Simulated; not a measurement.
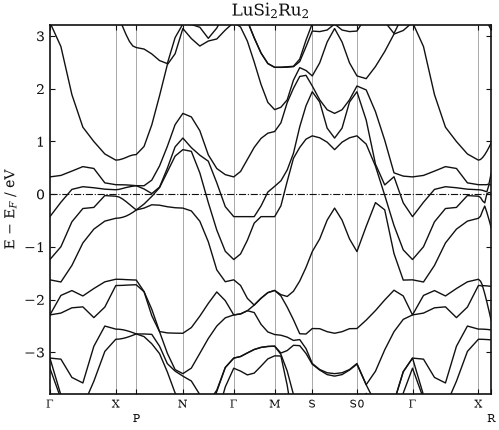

Band structure of LuSi₂Ru₂, space group I4/mmm (No. 139), 5 atoms in the cell, a database entry, rescaled. DFT with PBE, PAW plane waves, no spin polarisation, 9×9×9 k mesh, 420 eV cutoff, Fermi-Dirac smearing of 0.14 eV. Energies are counted from the Fermi level. The path runs straight from each named point to the next. The path has few k points, so lines between them are rough.

A metal: bands cross the Fermi level along this path. At Γ the nearest levels lie 0.43 eV below and 0.33 eV above the Fermi level.

The atoms aren't at rest in this cell (largest force 6.1 eV/Å), so the relaxed material can differ. The cell is at 68 GPa in this functional. Spin-orbit coupling is left out, which matters for Lu.

The run behind this (5 atoms in its input) needed 48 s of wall time on one thread (processor not recorded). The program was a development build.
